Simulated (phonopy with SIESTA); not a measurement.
# BaO: zone-centre modes as displacements

BaO (space group P6₃/mmc, No. 194), a = 3.765 Å and c = 6.535 Å. The arrows show how the atoms move in one of the vibrations at the zone centre; half a period later all arrows turn round. Modes computed with LDA in SIESTA and phonopy from the forces in 1 × 1 × 1 supercells with displaced atoms (9 × 9 × 4 k-points for the unit cell).

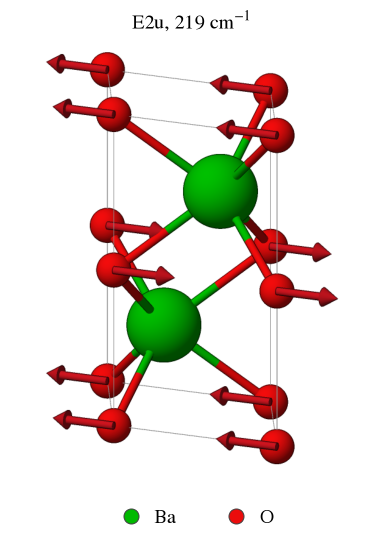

The E2u mode at 219 cm⁻¹ is twofold, so the motion can also point elsewhere; in it the Ba atoms stay at rest and the O atoms move.

BaO normally takes another structure (Fm3̄m).

Cost of the run (SIESTA, forces on displaced supercells, LDA, BaO, 4 atoms, k-mesh 9×9×4, basis DZP, supercell 1×1×1): 72 s of wall time on 4 threads of Arm Neoverse V2, shared host.
